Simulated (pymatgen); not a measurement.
# X-ray and neutron powder patterns of TiPO₄

TiPO₄, orthorhombic, space group Cmcm (No. 63), a = 5.298 Å, b = 7.911 Å and c = 6.347 Å. The two patterns below are simulations from the same structure, for Cu Kα radiation (1.5418 Å) and neutrons of 1.622 Å (without magnetic scattering). The axis d doesn’t depend on the wavelength, so lines of the same planes stand at the same place.

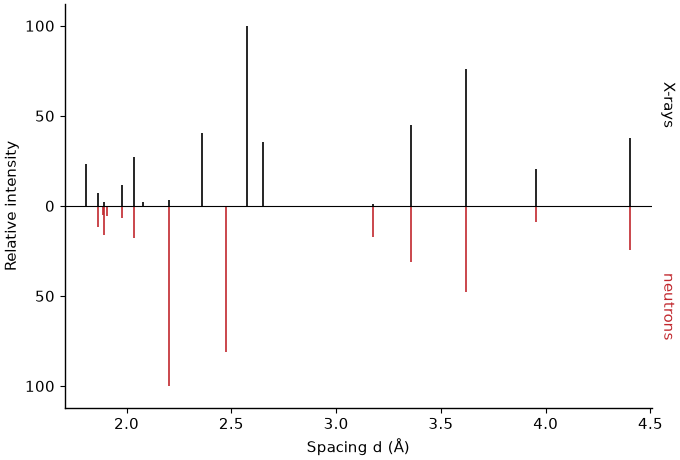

In the range that both cover, (112) (d = 2.574 Å) is the strongest line with X-rays and (220) (d = 2.201 Å) with neutrons. (220) goes from 3 % with X-rays to 100 % with neutrons. (111) goes from 76 % with X-rays to 48 % with neutrons. X-rays scatter from electrons, so Ti with 22 of them outweighs O with 8, and the atoms' scattering falls off towards small d. Neutrons scatter from nuclei, without such a fall-off, and with scattering lengths that have nothing to do with the number of electrons: −3.4 fm for Ti, 5.1 fm for P and 5.8 fm for O. The negative sign of Ti means a phase opposite to that of the other nuclei. The X-ray pattern was computed with B factors of 0.3 to 0.4 Å², the neutron pattern with B factors of 0.9 to 1.1 Å². Both patterns are scaled to their strongest line in the range shown; lines under about 0.5 % are missing.

Run times and hardware (pymatgen, TiPO4), all on 1 thread of Arm Neoverse V2, shared host:

| run | wall time |
| --- | --- |
| X-ray powder pattern | 1.2 s |
| neutron powder pattern | 1.2 s |
